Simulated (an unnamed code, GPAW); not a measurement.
**PtSeO (model structure) sheet: optical absorption**

Aim: how much light one layer of PtSeO (model structure) absorbs, and at which energies. The cell was made here by substitution or stacking, whether or not such a phase is known. The cell is first relaxed with the unnamed code.

Main program and level: GPAW 26.7.0; DFT, RPBE, plane-wave PAW (GPAW data sets), scalar-relativistic, RPA, optical limit.

## Step 1: The starting structure

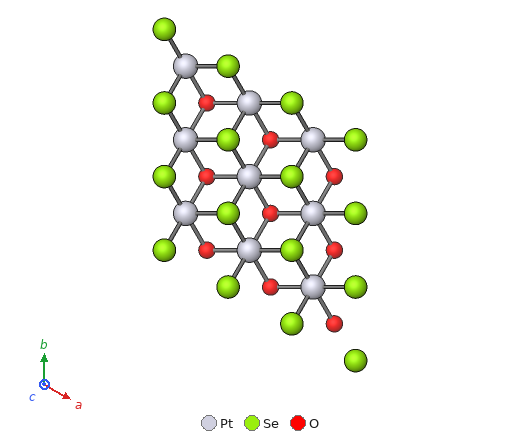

The starting structure, seen from above (platinum light grey, selenium green, oxygen red). 3×3×1 cells are drawn. Bonds to atoms that aren't drawn are left out. Some periodic images of atoms are drawn too.

The cell holds 3 atoms: 1 Pt, 1 Se and 1 O. Cell: a = 3.324 Å, b = 3.324 Å, c = 28.391 Å, α = 90.0°, β = 90.0°, γ = 120.0°. All S replaced by O in a single layer of PtSeS. Vacuum lies along c. The height across the vacuum is the one that the program set for its solve, not the one typed.

## Step 2: Relaxation

Spectra hang on bond lengths, so the cell is first brought to its minimum.

This step: DFT, RPBE, plane-wave PAW, default files, scalar-relativistic, relaxation (unnamed code).

input.yaml

```yaml
crystal:
  lattice:
    - [3.3244358446, -2.9e-09, 0.0]
    - [-1.6622179198, 2.8790458961, 0.0]
    - [0.0, 0.0, 18.54275283]
  atoms:
    - { symbol: Pt, position: [0.3333333333, 0.6666666667, 0.4968024] }
    - { symbol: Se, position: [0.0, 0.0, 0.56189807] }
    - { symbol: O, position: [0.6666666667, 0.3333333333, 0.43810193] }
  periodic: [true, true, false]
kpoints:
  mp_grid: { grid: [8, 8, 1] }
scf:
  occupations: { method: fermi_dirac, width: 0.05 }
hamiltonian:
  xc: rpbe
output:
  forces: true
  stress: true
relax:
  f_tol: 0.02
  max_steps: 50
  cell: {}
```

The run is started by

```sh
$ dft run input.yaml --threads 1 --pin off --max-ram 4096MiB --backend cpu --events-out ev --progress --plain --runs-dir out
```

Numbers of over 12 decimals in the logs are rounded to 6 here.

Log:

```text
Warning: crystal.periodic: the lattice vector that does not repeat stood 0.000° off the slab's normal, 18.543 Å along it as the deck builds it. The run solves the slab on a vector along the normal, 28.391 Å long, with every atom where it was (on the deck's vector they left 16.25 Å outside them, and the widest stretch free of ions among them is 1.21 Å). A fractional position that the run reports is one of the run's ce [...]
crystal.periodic: the lattice vector that does not repeat stood 0.000° off the slab's normal, 18.543 Å along it as the deck builds it. The run solves the slab on a vector along the normal, 28.391 Å long, with every atom where it was (on the deck's vector they left 16.25 Å outside them, and the widest stretch free of ions among them is 1.21 Å). A fractional position that the run reports is one of the run's cell, which [...]
Engine: dft, aarch64-unknown-linux-gnu
Pseudopotentials: kind: paw
Pseudopotential: Pt, paw, valence charge 18, recommended cutoff 420 eV (normal), Pt.paw
Pseudopotential: Se, paw, valence charge 16, recommended cutoff 420 eV (normal), Se.paw
Pseudopotential: O, paw, valence charge 6, recommended cutoff 420 eV (normal), O.paw
Functional definition: RPBE
  parameter kappa = 0.804
  parameter beta = 0.066725
  exchange = rpbe_x(kappa = kappa, mu = beta*pi^2/3)
  correlation = pbe_c(beta = beta)
Crystal: 3 atoms, lattice volume = 271.736 Å³
Basis set: ecut = 420 eV, 5411 PW (Γ), exchange–correlation on 48×48×384 points (8 copies of the dense FFT grid, shifted against one another)
Bands: 24, of which v1, the nominal top of the filled ones, is band 20 counted from 1 (19 counted from 0)
Symmetry: 6 space group operations
Space group: P3m1 (ITA 156), of the structure as read, at distance tolerance 6.5e-5 Å
k-points: 10 of 64 (time reversal used)
Non-local potential: Pt, projectors of the file, l = 0: 3, l = 1: 2, l = 2: 2, l = 3: 1
Non-local potential: Se, projectors of the file, l = 0: 2, l = 1: 2, l = 2: 3, l = 3: 1
Non-local potential: O, projectors of the file, l = 0: 2, l = 1: 2, l = 2: 1
PAW form: soft (Blöchl's): semilocal exchange-correlation on the pseudo side does not see the compensation charge
PAW frozen core: Pt, regenerated for the run's functional, and the local potential with it (the file was generated under x = pbe(κ = 0.804, μ = 0.219515), c = pbe(β = 0.066725))
PAW frozen core: Se, regenerated for the run's functional, and the local potential with it (the file was generated under x = pbe(κ = 0.804, μ = 0.219515), c = pbe(β = 0.066725))
PAW frozen core: O, regenerated for the run's functional, and the local potential with it (the file was generated under x = pbe(κ = 0.804, μ = 0.219515), c = pbe(β = 0.066725))
PAW one-centre angular grid: Pt, 590 points (default); XC on 64 Gauss nodes
PAW one-centre angular grid: Se, 590 points (default); XC on 64 Gauss nodes
PAW one-centre angular grid: O, 110 points (default); XC on 64 Gauss nodes
Initial density: superposition of atomic densities (neutral atoms: chi_scale 0, normalization atom), corrected by the library's trained network
Initial wavefunctions: pseudopotential atomic-orbital guess
Functional: x = rpbe, c = pbe(β = 0.066725)
SCF iter   1: F=—  HF=-18578.792611 eV  |F-HF|=—  |Δ(HF+E_count)|=         —  Δρ=3.23e-3  dr2=5.38e-2  ethr=1.77e-3  ⟨swp⟩=14.6  Hψ=1935  notcnv=0
preconditioner: auto → none  [insulator: Δε(μ)=1.611 eV  Ē_g=10.207 eV  σ=0.050 eV  W_gap=1.00  n_scr=16 (ndim 8)  ℏωp=10.6 eV  f_vac=0.804  D(μ)=0.00/eV (n_scr^D=0)  ε∞_Penn≈2.1]
SCF iter   2: F=—  HF=-18578.833148 eV  |F-HF|=—  |Δ(HF+E_count)|=   4.05e-2  Δρ=6.41e-3  dr2=5.45e-1  ethr=1.34e-4  ⟨swp⟩=4.7  Hψ=674  notcnv=0
SCF iter   3: F=—  HF=-18578.797222 eV  |F-HF|=—  |Δ(HF+E_count)|=   3.59e-2  Δρ=4.25e-3  dr2=1.33e-1  ethr=1.34e-4  ⟨swp⟩=4.6  Hψ=512  notcnv=0
SCF iter   4: F=—  HF=-18578.785636 eV  |F-HF|=—  |Δ(HF+E_count)|=   1.16e-2  Δρ=9.81e-4  dr2=5.85e-3  ethr=1.34e-4  ⟨swp⟩=2.8  Hψ=417  notcnv=0
SCF iter   5: F=—  HF=-18578.785565 eV  |F-HF|=—  |Δ(HF+E_count)|=   7.14e-5  Δρ=3.55e-4  dr2=2.50e-4  ethr=1.46e-5  ⟨swp⟩=3.0  Hψ=430  notcnv=0
SCF iter   6: F=—  HF=-18578.785735 eV  |F-HF|=—  |Δ(HF+E_count)|=   1.71e-4  Δρ=1.06e-4  dr2=2.44e-5  ethr=6.26e-7  ⟨swp⟩=3.3  Hψ=553  notcnv=0
SCF iter   7: F=—  HF=-18578.785760 eV  |F-HF|=—  |Δ(HF+E_count)|=   2.47e-5  Δρ=3.27e-5  dr2=2.16e-6  ethr=6.11e-8  ⟨swp⟩=3.3  Hψ=513  notcnv=0
SCF iter   8: F=—  HF=-18578.785765 eV  |F-HF|=—  |Δ(HF+E_count)|=   5.11e-6  Δρ=1.02e-5  dr2=2.35e-7  ethr=5.40e-9  ⟨swp⟩=3.4  Hψ=530  notcnv=0
SCF iter   9: F=-18578.785765 eV  HF=-18578.785765 eV  |F-HF|=1.49e-8  |Δ(HF+E_count)|=   1.91e-7  Δρ=2.32e-6  dr2=8.70e-9  ethr=2.50e-10  ⟨swp⟩=7.8  Hψ=1163  notcnv=0
SCF 1 converged in 9 iterations: F = -18578.785765 eV  dr2 = 8.70e-9
  greatest PAW one-centre occupation: 1.000 electrons in one spin orbital (limit 2), on the Pt atom at site 0 (counted from 0), in its partial waves of l = 0
relax step   1: F+E_penalty+E_count = -18578.78576543 eV  Δ(F+E_penalty+E_count) = +0.000e0 eV  max|allowed force component| = 4.205e0 eV/Å  Δτ_max = 0.0000 Å  P = +13.577 N/m  Ω = 271.736 Å³  fix = [c, alpha, beta]  reactions: c +0.000 N/m  (9 SCF iters, dr2 threshold 1.00e-7 eV, accepted)
Crystal: 3 atoms, lattice volume = 298.838 Å³
Basis set: ecut = 420 eV, 5813 PW (Γ), exchange–correlation on 48×48×384 points (8 copies of the dense FFT grid, shifted against one another)
Initial density: handed on by an earlier stage of this run
Initial wavefunctions: those handed on with the density
iter 1 solved again at ethr=1.14e-3 eV; its pass at ethr=3.10e-3 eV (dr2=4.57e-1 eV) is discarded
SCF iter   1: F=—  HF=-18579.405743 eV  |F-HF|=—  |Δ(HF+E_count)|=         —  Δρ=1.32e-2  dr2=4.59e-1  ethr=1.14e-3  ⟨swp⟩=1.4  Hψ=1896  notcnv=0
preconditioner: auto → none  [insulator: Δε(μ)=0.771 eV  Ē_g=9.318 eV  σ=0.050 eV  W_gap=1.00  n_scr=16 (ndim 8)  ℏωp=10.1 eV  f_vac=0.805  D(μ)=0.00/eV (n_scr^D=0)  ε∞_Penn≈2.2]
SCF iter   2: F=—  HF=-18579.720377 eV  |F-HF|=—  |Δ(HF+E_count)|=   3.15e-1  Δρ=2.40e-2  dr2=3.06e0  ethr=1.14e-3  ⟨swp⟩=4.0  Hψ=627  notcnv=0  recentre
SCF iter   3: F=—  HF=-18579.373102 eV  |F-HF|=—  |Δ(HF+E_count)|=   3.47e-1  Δρ=9.03e-3  dr2=3.01e-1  ethr=1.14e-3  ⟨swp⟩=4.0  Hψ=627  notcnv=0
SCF iter   4: F=—  HF=-18579.354990 eV  |F-HF|=—  |Δ(HF+E_count)|=   1.81e-2  Δρ=5.93e-3  dr2=4.65e-2  ethr=7.52e-4  ⟨swp⟩=2.8  Hψ=378  notcnv=0
SCF iter   5: F=—  HF=-18579.356542 eV  |F-HF|=—  |Δ(HF+E_count)|=   1.55e-3  Δρ=2.05e-3  dr2=1.12e-2  ethr=1.16e-4  ⟨swp⟩=3.1  Hψ=476  notcnv=0
[...]
preconditioner: auto → none  [insulator: Δε(μ)=0.990 eV  Ē_g=9.261 eV  σ=0.050 eV  W_gap=1.00  n_scr=16 (ndim 8)  ℏωp=10.0 eV  f_vac=0.805  D(μ)=0.00/eV (n_scr^D=0)  ε∞_Penn≈2.2]
SCF iter   2: F=—  HF=-18579.369729 eV  |F-HF|=—  |Δ(HF+E_count)|=   2.14e-3  Δρ=2.91e-3  dr2=4.23e-2  ethr=2.38e-5  ⟨swp⟩=2.7  Hψ=423  notcnv=0  recentre
SCF iter   3: F=—  HF=-18579.367654 eV  |F-HF|=—  |Δ(HF+E_count)|=   2.08e-3  Δρ=2.47e-3  dr2=2.11e-2  ethr=2.38e-5  ⟨swp⟩=2.9  Hψ=481  notcnv=0
SCF iter   4: F=—  HF=-18579.366096 eV  |F-HF|=—  |Δ(HF+E_count)|=   1.56e-3  Δρ=9.44e-4  dr2=9.59e-4  ethr=2.38e-5  ⟨swp⟩=2.5  Hψ=348  notcnv=0
SCF iter   5: F=—  HF=-18579.366109 eV  |F-HF|=—  |Δ(HF+E_count)|=   1.31e-5  Δρ=4.76e-4  dr2=1.31e-4  ethr=2.40e-6  ⟨swp⟩=2.5  Hψ=391  notcnv=0
SCF iter   6: F=—  HF=-18579.366142 eV  |F-HF|=—  |Δ(HF+E_count)|=   3.33e-5  Δρ=7.10e-5  dr2=1.90e-5  ethr=3.28e-7  ⟨swp⟩=3.3  Hψ=502  notcnv=0
SCF iter   7: F=—  HF=-18579.366141 eV  |F-HF|=—  |Δ(HF+E_count)|=   6.91e-7  Δρ=2.70e-5  dr2=1.35e-6  ethr=4.76e-8  ⟨swp⟩=2.8  Hψ=405  notcnv=0
SCF iter   8: F=-18579.366141 eV  HF=-18579.366141 eV  |F-HF|=1.42e-7  |Δ(HF+E_count)|=   2.59e-8  Δρ=5.54e-6  dr2=1.70e-7  ethr=7.50e-10  ⟨swp⟩=5.2  Hψ=1360  notcnv=0
SCF 3 converged in 8 iterations: F = -18579.366141 eV  dr2 = 1.70e-7
relax step   3: F+E_penalty+E_count = -18579.36614105 eV  Δ(F+E_penalty+E_count) = -9.897e-3 eV  max|allowed force component| = 1.232e-1 eV/Å  Δτ_max = 0.0219 Å  P = -0.259 N/m  Ω = 300.811 Å³  energy of the carried Pulay correction = -7.847e-3 eV  fix = [c, alpha, beta]  reactions: c -0.000 N/m  (8 SCF iters, dr2 threshold 3.00e-7 eV, accepted)
[...]
relax step   4: F+E_penalty+E_count = -18579.36711961 eV  Δ(F+E_penalty+E_count) = -9.786e-4 eV  max|allowed force component| = 1.920e-2 eV/Å  Δτ_max = 0.0114 Å  P = -0.057 N/m  Ω = 301.493 Å³  energy of the carried Pulay correction = -8.021e-3 eV  fix = [c, alpha, beta]  reactions: c -0.000 N/m  (8 SCF iters, dr2 threshold 3.00e-7 eV, accepted)
[...]
relax step   5: F+E_penalty+E_count = -18579.36714413 eV  Δ(F+E_penalty+E_count) = -2.452e-5 eV  max|allowed force component| = 6.802e-4 eV/Å  Δτ_max = 0.0013 Å  P = -0.006 N/m  Ω = 301.477 Å³  energy of the carried Pulay correction = -8.017e-3 eV  fix = [c, alpha, beta]  reactions: c -0.000 N/m  (6 SCF iters, dr2 threshold 5.33e-9 eV, accepted)
[...]
relax step   6: F+E_penalty+E_count = -18579.38148728 eV  Δ(F+E_penalty+E_count) = -1.434e-2 eV  max|allowed force component| = 1.891e-3 eV/Å  Δτ_max = 0.0000 Å  P = +0.224 N/m  Ω = 301.477 Å³  fix = [c, alpha, beta]  reactions: c +0.000 N/m  stress off target by 2.24e-1 N/m on what of the cell is left free  SCF on the basis re-selected at this cell (its energy is not comparable with the rows above)  (10 SCF iters)
[...]
relax step   7: F+E_penalty+E_count = -18579.38151778 eV  Δ(F+E_penalty+E_count) = -3.050e-5 eV  max|allowed force component| = 5.066e-3 eV/Å  Δτ_max = 0.0053 Å  P = +0.017 N/m  Ω = 302.854 Å³  energy of the carried Pulay correction = -3.381e-4 eV  fix = [c, alpha, beta]  reactions: c +0.000 N/m  (7 SCF iters, dr2 threshold 8.27e-8 eV, accepted)
iter 1 solved again at ethr=6.36e-7 eV; its pass at ethr=3.10e-3 eV (dr2=2.55e-4 eV) is discarded
SCF iter   1: F=—  HF=-18579.380046 eV  |F-HF|=—  |Δ(HF+E_count)|=         —  Δρ=7.83e-5  dr2=4.76e-7  ethr=6.36e-7  ⟨swp⟩=5.3  Hψ=2579  notcnv=0
eigensolver tolerance schedule: the retry pair's looser diagonalisation over-reported the residual by 533.46 of it (diagonalisation noise at 0.12 of the residual, at the tolerance the schedule requests for it); recorded, not acted on — ethr = c·dr2/N_el stays at c = 1.0e-1
preconditioner: auto → none  [insulator: Δε(μ)=1.028 eV  Ē_g=9.274 eV  σ=0.050 eV  W_gap=1.00  n_scr=16 (ndim 8)  ℏωp=10.0 eV  f_vac=0.806  D(μ)=0.00/eV (n_scr^D=0)  ε∞_Penn≈2.2]
SCF iter   2: F=—  HF=-18579.381236 eV  |F-HF|=—  |Δ(HF+E_count)|=   1.19e-3  Δρ=4.03e-5  dr2=1.03e-6  ethr=1.19e-9  ⟨swp⟩=4.6  Hψ=732  notcnv=0
SCF iter   3: F=—  HF=-18579.381495 eV  |F-HF|=—  |Δ(HF+E_count)|=   2.59e-4  Δρ=3.89e-5  dr2=8.69e-6  ethr=1.19e-9  ⟨swp⟩=3.6  Hψ=421  notcnv=0  recentre
SCF iter   4: F=—  HF=-18579.381781 eV  |F-HF|=—  |Δ(HF+E_count)|=   2.86e-4  Δρ=5.16e-6  dr2=2.44e-8  ethr=1.19e-9  ⟨swp⟩=3.4  Hψ=487  notcnv=0
SCF iter   5: F=—  HF=-18579.381807 eV  |F-HF|=—  |Δ(HF+E_count)|=   2.65e-5  Δρ=1.26e-6  dr2=2.50e-9  ethr=6.10e-11  ⟨swp⟩=3.5  Hψ=449  notcnv=0
SCF iter   6: F=—  HF=-18579.381809 eV  |F-HF|=—  |Δ(HF+E_count)|=   1.94e-6  Δρ=7.63e-7  dr2=2.51e-9  ethr=6.25e-12  ⟨swp⟩=3.3  Hψ=488  notcnv=0
SCF iter   7: F=—  HF=-18579.381810 eV  |F-HF|=—  |Δ(HF+E_count)|=   6.94e-7  Δρ=2.04e-7  dr2=1.60e-10  ethr=6.25e-12  ⟨swp⟩=2.4  Hψ=345  notcnv=0
SCF iter   8: F=—  HF=-18579.381810 eV  |F-HF|=—  |Δ(HF+E_count)|=   3.58e-8  Δρ=6.96e-8  dr2=2.59e-11  ethr=1.00e-12  ⟨swp⟩=3.0  Hψ=413  notcnv=0
SCF iter   9: F=-18579.381810 eV  HF=-18579.381810 eV  |F-HF|=6.84e-9  |Δ(HF+E_count)|=   3.49e-8  Δρ=2.93e-8  dr2=4.27e-12  ethr=1.00e-12  ⟨swp⟩=9.0  Hψ=1437  notcnv=0
SCF 8 converged in 9 iterations: F = -18579.381810 eV  dr2 = 4.27e-12
relax step   8: F+E_penalty+E_count = -18579.38180989 eV  Δ(F+E_penalty+E_count) = -2.921e-4 eV  max|allowed force component| = 5.140e-3 eV/Å  Δτ_max = 0.0000 Å  P = +0.018 N/m  Ω = 302.854 Å³  fix = [c, alpha, beta]  reactions: c +0.000 N/m  stress off target by 1.79e-2 N/m on what of the cell is left free  SCF on the basis re-selected at this cell (its energy is not comparable with the rows above)  (9 SCF iters)
basis re-selected at this cell: Δ(F+E_penalty+E_count) = -2.921e-4 eV, ΔP = +0.001 N/m vs the last step (what re-selecting the basis moved, of the pressure what is left beyond the Pulay correction that the steps carried, after the strain that the cell walked since its last selection, with what the two solves' SCF thresholds leave and, on support functions, any second-order correction that the steps lacked; it is no m [...]
SCF converged after 9 iterations
Free energy (F): -18579.381810 eV
Harris-Foulkes:  -18579.381810 eV  (|F-HF|=6.84e-9)
Internal energy: -18579.381800 eV  (E = F + TS)
E sigma→0 (E₀):  -18579.381805 eV
Entropy (-TS):   -0.000010 eV (-0.003 meV/atom)
Fermi energy:    -5.664235 eV
--- Per-component energies (eV) ---
  E_band       = -1357.142908
  E_kinetic    = 924.602477
  E_local      = -86164.863901  (includes V_loc(G=0)·N_el)
  E_nonlocal   = -350.596548
  E_hartree    = 42413.486674
  E_xc         = -438.571200
  E_vxc        = -492.321541  (∫ρ·V_xc dr)
  E_paw        = -11542.806263  (= ΣΔE_a)
  E_vpaw       = -100.938922  (= ΣTr[D̂ρ^β])
  E_aug_tail   = 0.001916  (compensation charges beyond the density's cutoff)
  E_ewald      = 36579.697867
  E_core_change = -0.332822  (= ΣΔE_core)
  E_smearing   = -0.000010  (= −TS)
  E_closure    = 0.000000  (closes the sum)
  Σ components = -18579.381810   (vs F -18579.381810, Δ=0.00e0)
--- Forces (eV/Å), atoms counted from 1 ---
  atom   1  Pt    -0.00000000    -0.00000000    -0.00513973
  atom   2  Se     0.00000000     0.00000000     0.00160785
  atom   3  O     -0.00000000    -0.00000000     0.00353143
  max |Σ_I F_I| component: 4.44e-7 eV/Å
--- 2D stress c σ (N/m, compression-positive) ---
        0.017889       0.000000      -0.000000
        0.000000       0.017889       0.000000
       -0.000000       0.000000       0.000000
  P = ½ c Tr σ = 0.0179 N/m
--- Relaxed structure (6 steps of the walk, 6 accepted, 2 SCFs on fresh bases) ---
  F+E_penalty+E_count = -18579.38180989 eV   max|allowed force component| = 5.140e-3 eV/Å   (the final SCF, on the basis selected at the relaxed cell)
  cell:  # Å, volume = 302.8545 Å³
    - [3.509627, -3.0545543738722667e-9, 0]
    - [-1.754814, 3.039426, 0]
    - [0, 0, 28.391042]
  atoms:
    - { symbol: Pt, position: [0.333333, 0.666667, 0.321795] }
    - { symbol: Se, position: [7.472896781308913e-19, 0, 0.367578] }
    - { symbol: O, position: [0.666667, 0.333333, 0.288219] }
```

It took 48 s on 1 thread of Arm Neoverse V1, shared host; peak memory 0.45 GiB.

With the open boundary the program solves in a cell lengthened to 28.4 Å along the normal; volumes below are of that cell.

Step by step:

| step | energy less that of the first step (eV) | largest force component (eV/Å) | volume (Å³) |
| --- | --- | --- | --- |
| 1 | 0.0000 | 4.2054 | 271.74 |
| 2 | -0.5705 | 0.6509 | 298.84 |
| 3 | -0.5804 | 0.1232 | 300.81 |
| 4 | -0.5814 | 0.0192 | 301.49 |
| 5 | -0.5814 | 0.0007 | 301.48 |
| 6* | -0.5957 | 0.0019 | 301.48 |
| 7 | -0.5958 | 0.0051 | 302.85 |
| 8* | -0.5960 | 0.0051 | 302.85 |

Relaxation steps marked * repeat the geometry before them on a plane-wave basis chosen anew for their cell, so energy and pressure can jump there.

The run keeps the 6 symmetry operations that it works with, so distortions that break them were not tested.

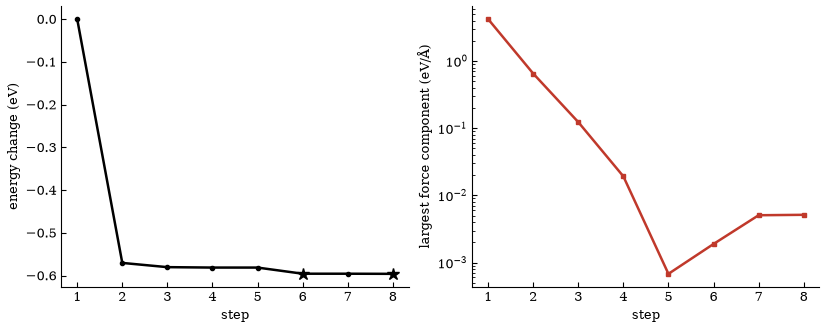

Energy and largest force along the relaxation. Stars mark steps on a basis chosen anew.

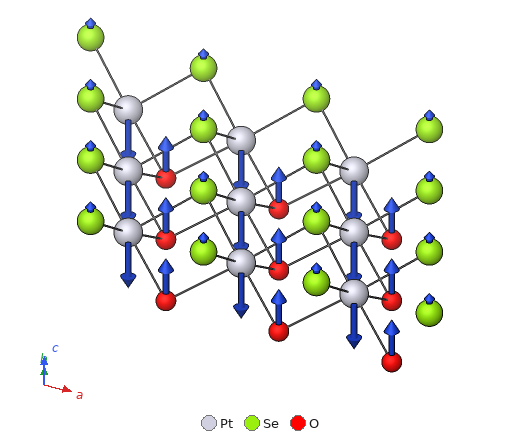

Displacements in the relaxation, exaggerated, measured against the changing cell; the longest in the cell stands for 0.08 Å. Bonds to atoms that aren't drawn are left out. 3×3×1 cells are drawn. Some periodic images of atoms are drawn too.

| cell as run | before | after | change |
| --- | --- | --- | --- |
| a (Å) | 3.324 | 3.510 | +5.6 % |
| b (Å) | 3.324 | 3.510 | +5.6 % |

The atoms that moved most (Å, along periodic axes as changes of fractional coordinates times the final cell, across vacuum about the mean position):

| atom | dx | dy | dz | length |
| --- | --- | --- | --- | --- |
| Pt1 | 0.000 | 0.000 | -0.076 | 0.076 |
| O3 | 0.000 | 0.000 | 0.059 | 0.059 |
| Se2 | 0.000 | 0.000 | 0.017 | 0.017 |

Final coordinates:

```cif
data_structure
_symmetry_space_group_name_H-M 'P 1'
_symmetry_Int_Tables_number 1
_cell_length_a 3.5096
_cell_length_b 3.5096
_cell_length_c 28.3910
_cell_angle_alpha 90.000
_cell_angle_beta 90.000
_cell_angle_gamma 120.000
_cell_volume 302.85
loop_
_atom_site_label
_atom_site_type_symbol
_atom_site_fract_x
_atom_site_fract_y
_atom_site_fract_z
_atom_site_occupancy
Pt1 Pt 0.33333 0.66667 0.32179 1
Se2 Se 0.00000 0.00000 0.36758 1
O3 O 0.66667 0.33333 0.28822 1
```

The relaxation ends with a largest force component of 0.0051 eV/Å.

(Continued in part 2 of 2.)

[Machine, clock and banner lines and Python warnings are left out of the logs.]

[Logs are printed without paths, hosts, clocks, repeated set-up lines and the standing remarks that a program may print on its own settings, such as how far it seeks lower states.]

[Hosts, paths, dates, database ids (printed as entryN), source tags and the programs' standing remarks are cut or masked in the printed files.]
